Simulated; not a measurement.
**SiP+ (triplet): PBE, BLYP, r2SCAN, B97M-V, PBE0, B3LYP, wB97M-V, B2PLYP over vertical gaps between states, def2-QZVPP**

How well do these functionals follow the top wave-function level for SiP+ (triplet) over vertical gaps between states?

Method: def2-QZVPP, all electrons in the functionals, frozen cores in the correlation of double hybrids and RPA; program: unnamed code, Gaussian basis.

To be run: PBE, BLYP, r2SCAN, B97M-V, PBE0, B3LYP, wB97M-V, B2PLYP, at charge 1, triplet; charge 1, singlet; charge 1, quintet.

2 further runs of the same task are left out: 2 set aside as unsound or not needed.

### 1 The geometry

The geometry is a PBE0/def2-TZVP stationary point (not a proven minimum).

2 atoms, charge 1, spin multiplicity 3.

Atoms are counted from 1 here; the program's logs count them from 0.

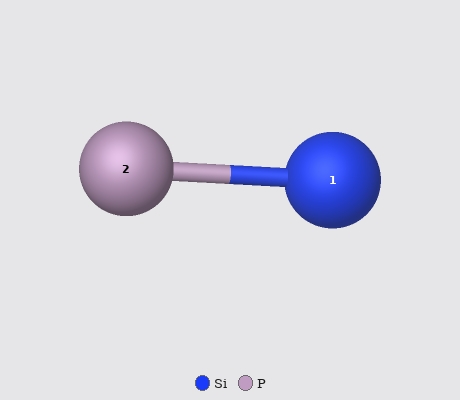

The geometry (silicon blue, phosphorus pink); atoms are numbered from 1 in the order of the file.

No dispersion term is added; B97M-V, wB97M-V hold VV10 nonlocal correlation. B3LYP takes the VWN-RPA correlation.

The geometry shown and the zero of energy belong to the point charge 1, triplet. The yardstick, UCCSD(T), and other wave-function levels (R restricted, U unrestricted, valence and pair active spaces) come from earlier runs.

### 2 PBE, charge 1, triplet

The input, in.yaml:

```yaml
crystal:
  periodic: [false, false, false]
  atoms:
    - {symbol: Si, position_ang: [0.000000, 0.000000, 0.000000]}
    - {symbol: P, position_ang: [0.000000, 0.000000, 2.216600]}
basis:
  gaussian: {orbitals: "def2-QZVPP.json"}
total_charge: 1
magnetization: {spin_polarized: true, initial_magnetization: 2}
hamiltonian: {xc: {name: PBE}}
output: {orbitals: {seedname: orbitals}}
```

Run with:

```sh
$ dft run in.yaml --threads 1 --pin off --events-out ev --progress --plain --max-ram 2393MiB
```

Log:

```text
Functional definition: PBE
  name "PBE"
  cite "Perdew, Burke & Ernzerhof, Phys. Rev. Lett. 77, 3865 (1996) doi:10.1103/PhysRevLett.77.3865"
  parent pbe
  parameter kappa = 0.804
  parameter beta = 0.06672455060314922
  exchange = pbe_x(kappa = kappa, mu = beta*pi^2/3)
  correlation = pbe_c(beta = beta)
695 factors; their error is unknown
mean field evaluation 1: about -17142.1567 eV, gradient 2.7e1 eV
mean field evaluation 2: about -17098.7981 eV, gradient 6.8e1 eV
mean field evaluation 4: about -17146.0513 eV, gradient 1.4e1 eV
mean field evaluation 8: about -17147.7996 eV, gradient 6.4e-2 eV
mean field evaluation 16: about -17147.7969 eV, gradient 2.9e-5 eV
mean field evaluation 32: about -17147.1010 eV, gradient 6.2e0 eV
mean field -17147.79691523 eV, -630.1699134406 hartree, gradient 3.5e-6 eV, S^2 2.006365; 5 other end points of the search recorded, 0 dependent functions left out
reference -17147.79695202 eV, -630.1699147926 hartree; 15, 13 occupied and 125, 127 virtual orbitals, 695 factors
Total energy: -17147.79695202 eV, -630.1699147926 hartree
```

Wall time 9 s (1 thread of Arm Neoverse V1, shared host).

From the report: ⟨S²⟩ of the determinant 2.006 (pure triplet: 2.00).

### 3 PBE, charge 1, singlet

in.yaml: that of step 2 with these lines changed.

```diff
@@ -8,3 +8,3 @@
 total_charge: 1
-magnetization: {spin_polarized: true, initial_magnetization: 2}
+magnetization: {spin_polarized: true, initial_magnetization: 0}
 hamiltonian: {xc: {name: PBE}}
```

Same command.

Log (excerpt; [...] marks lines left out):

```text
Functional definition: PBE
  name "PBE"
  cite "Perdew, Burke & Ernzerhof, Phys. Rev. Lett. 77, 3865 (1996) doi:10.1103/PhysRevLett.77.3865"
  parent pbe
[...]
695 factors; their error is unknown
[...]
mean field -17147.54354047 eV, -630.1606020898 hartree, gradient 4.9e-6 eV, S^2 1.008733; 14 other end points of the search recorded, 0 dependent functions left out
reference -17147.54357572 eV, -630.1606033852 hartree; 14, 14 occupied and 126, 126 virtual orbitals, 695 factors
Total energy: -17147.54357572 eV, -630.1606033852 hartree
```

It took 28 s on 1 thread of Arm Neoverse V1, shared host; peak memory 0.27 GiB.

From the report: ⟨S²⟩ of the determinant 1.009 (pure singlet: 0.00). The determinant is far from a pure spin state, so its energy mixes those of several spin states (harmless only where they are near-degenerate, as at dissociation).

From charge 1, triplet: +24.4 kJ/mol.

### 4 PBE, charge 1, quintet

in.yaml: that of step 3 with these lines changed.

```diff
@@ -8,3 +8,3 @@
 total_charge: 1
-magnetization: {spin_polarized: true, initial_magnetization: 0}
+magnetization: {spin_polarized: true, initial_magnetization: 4}
 hamiltonian: {xc: {name: PBE}}
```

Same command.

Log:

```text
Functional definition: PBE
  name "PBE"
  cite "Perdew, Burke & Ernzerhof, Phys. Rev. Lett. 77, 3865 (1996) doi:10.1103/PhysRevLett.77.3865"
  parent pbe
  parameter kappa = 0.804
  parameter beta = 0.06672455060314922
  exchange = pbe_x(kappa = kappa, mu = beta*pi^2/3)
  correlation = pbe_c(beta = beta)
695 factors; their error is unknown
mean field evaluation 1: about -17143.8868 eV, gradient 1.7e1 eV
mean field evaluation 2: about -17140.0941 eV, gradient 2.7e1 eV
mean field evaluation 4: about -17145.7286 eV, gradient 3.1e0 eV
mean field evaluation 8: about -17145.7947 eV, gradient 4.9e-2 eV
mean field evaluation 16: about -17145.7122 eV, gradient 3.1e0 eV
mean field -17145.79475331 eV, -630.0963353470 hartree, gradient 4.6e-5 eV, S^2 6.002863; 1 other end points of the search recorded, 0 dependent functions left out
reference -17145.79479575 eV, -630.0963369067 hartree; 16, 12 occupied and 124, 128 virtual orbitals, 695 factors
Total energy: -17145.79479575 eV, -630.0963369067 hartree
```

Wall time 3.4 s (1 thread of Arm Neoverse V1, shared host).

From the report: ⟨S²⟩ of the determinant 6.003 (pure quintet: 6.00).

From charge 1, triplet: +193.2 kJ/mol.

### 5 BLYP, charge 1, triplet

in.yaml: that of step 4 with these lines changed.

```diff
@@ -8,4 +8,3 @@
 total_charge: 1
-magnetization: {spin_polarized: true, initial_magnetization: 4}
-hamiltonian: {xc: {name: PBE}}
-output: {orbitals: {seedname: orbitals}}
+magnetization: {spin_polarized: true, initial_magnetization: 2}
+hamiltonian: {xc: {name: BLYP}}
```

Same command.

Log:

```text
Functional definition: BLYP
  name "BLYP"
  cite "Becke, Phys. Rev. A 38, 3098 (1988) doi:10.1103/PhysRevA.38.3098"
  cite "Lee, Yang & Parr, Phys. Rev. B 37, 785 (1988) doi:10.1103/PhysRevB.37.785"
  parameter beta = 0.0042
  parameter a = 0.04918
  parameter b = 0.132
  parameter c = 0.2533
  parameter d = 0.349
  exchange = b88_x(beta = beta)
  correlation = lyp_c(a = a, b = b, c = c, d = d)
695 factors; their error is unknown
mean field evaluation 1: about -17150.5714 eV, gradient 2.8e1 eV
mean field evaluation 2: about -17105.0072 eV, gradient 7.0e1 eV
mean field evaluation 4: about -17154.5442 eV, gradient 1.5e1 eV
mean field evaluation 8: about -17156.5596 eV, gradient 6.2e-2 eV
mean field evaluation 16: about -17156.5564 eV, gradient 4.7e-5 eV
mean field evaluation 32: about -17155.8815 eV, gradient 6.0e0 eV
mean field -17156.55636144 eV, -630.4918171513 hartree, gradient 3.2e-6 eV, S^2 2.004424; 5 other end points of the search recorded, 0 dependent functions left out
reference -17156.55661722 eV, -630.4918265512 hartree; 15, 13 occupied and 125, 127 virtual orbitals, 695 factors
Total energy: -17156.55661722 eV, -630.4918265512 hartree
```

Wall time 9.5 s (1 thread of Arm Neoverse V1, shared host).

From the report: ⟨S²⟩ of the determinant 2.004 (pure triplet: 2.00).

### 6 BLYP, charge 1, singlet

in.yaml: that of step 5 with these lines changed.

```diff
@@ -8,3 +8,3 @@
 total_charge: 1
-magnetization: {spin_polarized: true, initial_magnetization: 2}
+magnetization: {spin_polarized: true, initial_magnetization: 0}
 hamiltonian: {xc: {name: BLYP}}
```

The command is unchanged.

Log (excerpt; [...] marks lines left out):

```text
Functional definition: BLYP
  name "BLYP"
  cite "Becke, Phys. Rev. A 38, 3098 (1988) doi:10.1103/PhysRevA.38.3098"
  cite "Lee, Yang & Parr, Phys. Rev. B 37, 785 (1988) doi:10.1103/PhysRevB.37.785"
[...]
695 factors; their error is unknown
[...]
mean field -17156.36419477 eV, -630.4847551564 hartree, gradient 1.2e-6 eV, S^2 1.006604; 14 other end points of the search recorded, 0 dependent functions left out
reference -17156.36444861 eV, -630.4847644849 hartree; 14, 14 occupied and 126, 126 virtual orbitals, 695 factors
Total energy: -17156.36444861 eV, -630.4847644849 hartree
```

Run time: 30 s. Hardware: 1 thread of Arm Neoverse V1, shared host; peak memory 0.27 GiB.

From the report: ⟨S²⟩ of the determinant 1.007 (pure singlet: 0.00). The determinant is far from a pure spin state, so its energy mixes those of several spin states (harmless only where they are near-degenerate, as at dissociation).

From charge 1, triplet: +18.5 kJ/mol.

### 7 BLYP, charge 1, quintet

in.yaml: that of step 6 with these lines changed.

```diff
@@ -8,3 +8,3 @@
 total_charge: 1
-magnetization: {spin_polarized: true, initial_magnetization: 0}
+magnetization: {spin_polarized: true, initial_magnetization: 4}
 hamiltonian: {xc: {name: BLYP}}
```

Same command.

Log:

```text
Functional definition: BLYP
  name "BLYP"
  cite "Becke, Phys. Rev. A 38, 3098 (1988) doi:10.1103/PhysRevA.38.3098"
  cite "Lee, Yang & Parr, Phys. Rev. B 37, 785 (1988) doi:10.1103/PhysRevB.37.785"
  parameter beta = 0.0042
  parameter a = 0.04918
  parameter b = 0.132
  parameter c = 0.2533
  parameter d = 0.349
  exchange = b88_x(beta = beta)
  correlation = lyp_c(a = a, b = b, c = c, d = d)
695 factors; their error is unknown
mean field evaluation 1: about -17152.3210 eV, gradient 1.8e1 eV
mean field evaluation 2: about -17148.1083 eV, gradient 2.9e1 eV
mean field evaluation 4: about -17154.3133 eV, gradient 3.1e0 eV
mean field evaluation 8: about -17154.3803 eV, gradient 4.9e-2 eV
mean field evaluation 16: about -17154.3096 eV, gradient 2.9e0 eV
mean field -17154.38035956 eV, -630.4118505572 hartree, gradient 7.8e-6 eV, S^2 6.002347; 2 other end points of the search recorded, 0 dependent functions left out
reference -17154.38062334 eV, -630.4118602508 hartree; 16, 12 occupied and 124, 128 virtual orbitals, 695 factors
Total energy: -17154.38062334 eV, -630.4118602508 hartree
```

It took 3.9 s on 1 thread of Arm Neoverse V1, shared host.

From the report: ⟨S²⟩ of the determinant 6.002 (pure quintet: 6.00).

From charge 1, triplet: +210.0 kJ/mol.

### 8 r2SCAN, charge 1, triplet

in.yaml: that of step 7 with these lines changed.

```diff
@@ -8,3 +8,3 @@
 total_charge: 1
-magnetization: {spin_polarized: true, initial_magnetization: 4}
-hamiltonian: {xc: {name: BLYP}}
+magnetization: {spin_polarized: true, initial_magnetization: 2}
+hamiltonian: {xc: {name: r2SCAN}}
```

Same command.

Log (excerpt; [...] marks lines left out):

```text
Functional definition: r2SCAN
  name "r2SCAN"
  cite "Furness, Kaplan, Ning, Perdew & Sun, J. Phys. Chem. Lett. 11, 8208 (2020) doi:10.1021/acs.jpclett.0c02405"
  cite "Furness, Kaplan, Ning, Perdew & Sun, J. Phys. Chem. Lett. 11, 9248 (2020) doi:10.1021/acs.jpclett.0c03077"
  parent r2scan
[...]
695 factors; their error is unknown
[...]
mean field -17154.32391621 eV, -630.4097763023 hartree, gradient 1.3e-6 eV, S^2 2.011666; 6 other end points of the search recorded, 0 dependent functions left out
reference -17154.32393067 eV, -630.4097768336 hartree; 15, 13 occupied and 125, 127 virtual orbitals, 695 factors
Total energy: -17154.32393067 eV, -630.4097768336 hartree
```

Wall time 32 s (1 thread of Arm Neoverse V1, shared host); peak memory 0.29 GiB.

From the report: ⟨S²⟩ of the determinant 2.012 (pure triplet: 2.00).

### 9 r2SCAN, charge 1, singlet

in.yaml: that of step 8 with these lines changed.

```diff
@@ -8,3 +8,3 @@
 total_charge: 1
-magnetization: {spin_polarized: true, initial_magnetization: 2}
+magnetization: {spin_polarized: true, initial_magnetization: 0}
 hamiltonian: {xc: {name: r2SCAN}}
```

Launched as before.

Log (excerpt; [...] marks lines left out):

```text
Functional definition: r2SCAN
  name "r2SCAN"
  cite "Furness, Kaplan, Ning, Perdew & Sun, J. Phys. Chem. Lett. 11, 8208 (2020) doi:10.1021/acs.jpclett.0c02405"
  cite "Furness, Kaplan, Ning, Perdew & Sun, J. Phys. Chem. Lett. 11, 9248 (2020) doi:10.1021/acs.jpclett.0c03077"
  parent r2scan
[...]
695 factors; their error is unknown
[...]
mean field -17154.16055415 eV, -630.4037728574 hartree, gradient 5.6e-6 eV, S^2 1.018495; 14 other end points of the search recorded, 0 dependent functions left out
reference -17154.16056835 eV, -630.4037733793 hartree; 14, 14 occupied and 126, 126 virtual orbitals, 695 factors
Total energy: -17154.16056835 eV, -630.4037733793 hartree
```

Wall time 71 s (1 thread of Arm Neoverse V1, shared host); peak memory 0.33 GiB.

From the report: ⟨S²⟩ of the determinant 1.018 (pure singlet: 0.00). The determinant is far from a pure spin state, so its energy mixes those of several spin states (harmless only where they are near-degenerate, as at dissociation).

From charge 1, triplet: +15.8 kJ/mol.

### 10 r2SCAN, charge 1, quintet

in.yaml: that of step 9 with these lines changed.

```diff
@@ -8,3 +8,3 @@
 total_charge: 1
-magnetization: {spin_polarized: true, initial_magnetization: 0}
+magnetization: {spin_polarized: true, initial_magnetization: 4}
 hamiltonian: {xc: {name: r2SCAN}}
```

Same command.

Log:

```text
Functional definition: r2SCAN
  name "r2SCAN"
  cite "Furness, Kaplan, Ning, Perdew & Sun, J. Phys. Chem. Lett. 11, 8208 (2020) doi:10.1021/acs.jpclett.0c02405"
  cite "Furness, Kaplan, Ning, Perdew & Sun, J. Phys. Chem. Lett. 11, 9248 (2020) doi:10.1021/acs.jpclett.0c03077"
  parent r2scan
  parameter k0 = 0.174
  parameter k1 = 0.065
  parameter a1 = 4.9479
  exchange = r2scan_x(k0 = k0, k1 = k1, a1 = a1)
  correlation = r2scan_c
695 factors; their error is unknown
mean field evaluation 1: about -17150.9338 eV, gradient 1.6e1 eV
mean field evaluation 2: about -17149.3452 eV, gradient 2.1e1 eV
mean field evaluation 4: about -17152.4655 eV, gradient 1.2e0 eV
mean field evaluation 8: about -17152.4723 eV, gradient 4.5e-2 eV
mean field evaluation 16: about -17152.4723 eV, gradient 1.3e-5 eV
mean field -17152.47230216 eV, -630.3417307409 hartree, gradient 1.2e-5 eV, S^2 6.006616; 1 other end points of the search recorded, 0 dependent functions left out
reference -17152.47231847 eV, -630.3417313404 hartree; 16, 12 occupied and 124, 128 virtual orbitals, 695 factors
Total energy: -17152.47231847 eV, -630.3417313404 hartree
```

It took 9 s on 1 thread of Arm Neoverse V1, shared host.

From the report: ⟨S²⟩ of the determinant 6.007 (pure quintet: 6.00).

From charge 1, triplet: +178.7 kJ/mol.

### 11 B97M-V, charge 1, triplet

in.yaml: that of step 10 with these lines changed.

```diff
@@ -8,3 +8,3 @@
 total_charge: 1
-magnetization: {spin_polarized: true, initial_magnetization: 4}
-hamiltonian: {xc: {name: r2SCAN}}
+magnetization: {spin_polarized: true, initial_magnetization: 2}
+hamiltonian: {xc: {name: B97M-V}}
```

The command is unchanged.

Log (excerpt; [...] marks lines left out):

```text
Functional definition: B97M-V
  name "B97M-V"
  cite "Mardirossian & Head-Gordon, J. Chem. Phys. 142, 074111 (2015) doi:10.1063/1.4907719"
  cite "Becke, J. Chem. Phys. 107, 8554 (1997) doi:10.1063/1.475007"
  cite "Vydrov & Van Voorhis, J. Chem. Phys. 133, 244103 (2010) doi:10.1063/1.3521275"
  # Of w^i u^j: cxij and so on, Table III.
[...]
  gx(w, u) = cx00 + cx01*u + cx02*u^2 + (cx10 + cx11*u)*w
  gss(w, u) = css00 + css02*u^2 + css10*w + (css32*w^3 + css42*w^4)*u^2
  gos(w, u) = cos00 + cos01*u + cos03*u^3 + cos10*w + cos32*w^3*u^2
[...]
      + integral(e_c_pw_mod_opposite_spin*gos(b97_w_opposite, b97_u_opposite)) + vv10(b, c)
695 factors; their error is unknown
[...]
mean field -17151.49239794 eV, -630.3057199251 hartree, gradient 6.2e-6 eV, S^2 2.008547; 5 other end points of the search recorded, 0 dependent functions left out
reference -17151.49245097 eV, -630.3057218740 hartree; 15, 13 occupied and 125, 127 virtual orbitals, 695 factors
Total energy: -17151.49245097 eV, -630.3057218740 hartree
```

Run time: 33 s. Hardware: 1 thread of Arm Neoverse V1, shared host; peak memory 0.3 GiB.

From the report: ⟨S²⟩ of the determinant 2.009 (pure triplet: 2.00).

### 12 B97M-V, charge 1, singlet

in.yaml: that of step 11 with these lines changed.

```diff
@@ -8,3 +8,3 @@
 total_charge: 1
-magnetization: {spin_polarized: true, initial_magnetization: 2}
+magnetization: {spin_polarized: true, initial_magnetization: 0}
 hamiltonian: {xc: {name: B97M-V}}
```

The command is unchanged.

Log (excerpt; [...] marks lines left out):

```text
Functional definition: B97M-V
  name "B97M-V"
  cite "Mardirossian & Head-Gordon, J. Chem. Phys. 142, 074111 (2015) doi:10.1063/1.4907719"
  cite "Becke, J. Chem. Phys. 107, 8554 (1997) doi:10.1063/1.475007"
  cite "Vydrov & Van Voorhis, J. Chem. Phys. 133, 244103 (2010) doi:10.1063/1.3521275"
  # Of w^i u^j: cxij and so on, Table III.
[...]
  gx(w, u) = cx00 + cx01*u + cx02*u^2 + (cx10 + cx11*u)*w
  gss(w, u) = css00 + css02*u^2 + css10*w + (css32*w^3 + css42*w^4)*u^2
  gos(w, u) = cos00 + cos01*u + cos03*u^3 + cos10*w + cos32*w^3*u^2
[...]
      + integral(e_c_pw_mod_opposite_spin*gos(b97_w_opposite, b97_u_opposite)) + vv10(b, c)
695 factors; their error is unknown
[...]
mean field -17151.19853885 eV, -630.2949208030 hartree, gradient 1.4e-5 eV, S^2 1.009664; 14 other end points of the search recorded, 0 dependent functions left out
reference -17151.19859013 eV, -630.2949226872 hartree; 14, 14 occupied and 126, 126 virtual orbitals, 695 factors
Total energy: -17151.19859013 eV, -630.2949226872 hartree
```

It took 84 s on 1 thread of Arm Neoverse V1, shared host; peak memory 0.37 GiB.

From the report: ⟨S²⟩ of the determinant 1.010 (pure singlet: 0.00). The determinant is far from a pure spin state, so its energy mixes those of several spin states (harmless only where they are near-degenerate, as at dissociation).

From charge 1, triplet: +28.4 kJ/mol.

### 13 B97M-V, charge 1, quintet

in.yaml: that of step 12 with these lines changed.

```diff
@@ -8,3 +8,3 @@
 total_charge: 1
-magnetization: {spin_polarized: true, initial_magnetization: 0}
+magnetization: {spin_polarized: true, initial_magnetization: 4}
 hamiltonian: {xc: {name: B97M-V}}
```

Same command.

Log (excerpt; [...] marks lines left out):

```text
Functional definition: B97M-V
  name "B97M-V"
  cite "Mardirossian & Head-Gordon, J. Chem. Phys. 142, 074111 (2015) doi:10.1063/1.4907719"
  cite "Becke, J. Chem. Phys. 107, 8554 (1997) doi:10.1063/1.475007"
  cite "Vydrov & Van Voorhis, J. Chem. Phys. 133, 244103 (2010) doi:10.1063/1.3521275"
  # Of w^i u^j: cxij and so on, Table III.
[...]
  gx(w, u) = cx00 + cx01*u + cx02*u^2 + (cx10 + cx11*u)*w
  gss(w, u) = css00 + css02*u^2 + css10*w + (css32*w^3 + css42*w^4)*u^2
  gos(w, u) = cos00 + cos01*u + cos03*u^3 + cos10*w + cos32*w^3*u^2
[...]
      + integral(e_c_pw_mod_opposite_spin*gos(b97_w_opposite, b97_u_opposite)) + vv10(b, c)
695 factors; their error is unknown
[...]
mean field -17149.34004821 eV, -630.2266225316 hartree, gradient 2.2e-5 eV, S^2 6.004946; 1 other end points of the search recorded, 0 dependent functions left out
reference -17149.34010668 eV, -630.2266246803 hartree; 16, 12 occupied and 124, 128 virtual orbitals, 695 factors
Total energy: -17149.34010668 eV, -630.2266246803 hartree
```

Run time: 13 s. Hardware: 1 thread of Arm Neoverse V1, shared host; peak memory 0.28 GiB.

From the report: ⟨S²⟩ of the determinant 6.005 (pure quintet: 6.00).

From charge 1, triplet: +207.7 kJ/mol.

### 14 PBE0, charge 1, triplet

in.yaml: that of step 13 with these lines changed.

```diff
@@ -8,3 +8,4 @@
 total_charge: 1
-magnetization: {spin_polarized: true, initial_magnetization: 4}
-hamiltonian: {xc: {name: B97M-V}}
+magnetization: {spin_polarized: true, initial_magnetization: 2}
+hamiltonian: {xc: {name: PBE0}}
+output: {orbitals: {seedname: orbitals}}
```

The command is unchanged.

Log:

```text
Functional definition: PBE0
  name "PBE0"
  cite "Adamo & Barone, J. Chem. Phys. 110, 6158 (1999) doi:10.1063/1.478522"
  cite "Perdew, Burke & Ernzerhof, Phys. Rev. Lett. 77, 3865 (1996) doi:10.1103/PhysRevLett.77.3865"
  parent pbe
  parameter a = 0.25
  parameter kappa = 0.804
  parameter beta = 0.06672455060314922
  exchange = (1 - a)*pbe_x(kappa = kappa, mu = beta*pi^2/3) + a*exact_x
  correlation = pbe_c(beta = beta)
747 factors; their error is unknown
mean field evaluation 1: about -17144.7719 eV, gradient 2.2e1 eV
mean field evaluation 2: about -17123.2947 eV, gradient 5.3e1 eV
mean field evaluation 4: about -17148.3849 eV, gradient 3.9e0 eV
mean field evaluation 8: about -17148.5044 eV, gradient 1.1e-1 eV
mean field evaluation 16: about -17148.5289 eV, gradient 3.0e-3 eV
mean field evaluation 32: about -17149.0781 eV, gradient 2.1e-2 eV
mean field -17149.07807840 eV, -630.2169953186 hartree, gradient 2.3e-6 eV, S^2 2.007690; 2 other end points of the search recorded, 0 dependent functions left out
reference -17149.07810611 eV, -630.2169963370 hartree; 15, 13 occupied and 125, 127 virtual orbitals, 747 factors
Total energy: -17149.07810611 eV, -630.2169963370 hartree
```

It took 12 s on 1 thread of Arm Neoverse V1, shared host; peak memory 0.27 GiB.

From the report: ⟨S²⟩ of the determinant 2.008 (pure triplet: 2.00).

### 15 PBE0, charge 1, singlet

in.yaml: that of step 14 with these lines changed.

```diff
@@ -8,3 +8,3 @@
 total_charge: 1
-magnetization: {spin_polarized: true, initial_magnetization: 2}
+magnetization: {spin_polarized: true, initial_magnetization: 0}
 hamiltonian: {xc: {name: PBE0}}
```

The command is unchanged.

Log (excerpt; [...] marks lines left out):

```text
Functional definition: PBE0
  name "PBE0"
  cite "Adamo & Barone, J. Chem. Phys. 110, 6158 (1999) doi:10.1063/1.478522"
  cite "Perdew, Burke & Ernzerhof, Phys. Rev. Lett. 77, 3865 (1996) doi:10.1103/PhysRevLett.77.3865"
  parent pbe
[...]
747 factors; their error is unknown
[...]
mean field -17148.81273478 eV, -630.2072441202 hartree, gradient 1.4e-5 eV, S^2 1.011179; 12 other end points of the search recorded, 0 dependent functions left out
reference -17148.81276131 eV, -630.2072450953 hartree; 14, 14 occupied and 126, 126 virtual orbitals, 747 factors
Total energy: -17148.81276131 eV, -630.2072450953 hartree
```

It took 41 s on 1 thread of Arm Neoverse V1, shared host; peak memory 0.36 GiB.

From the report: ⟨S²⟩ of the determinant 1.011 (pure singlet: 0.00). The determinant is far from a pure spin state, so its energy mixes those of several spin states (harmless only where they are near-degenerate, as at dissociation).

From charge 1, triplet: +25.6 kJ/mol.

(Part 1 of 2 ends here.)
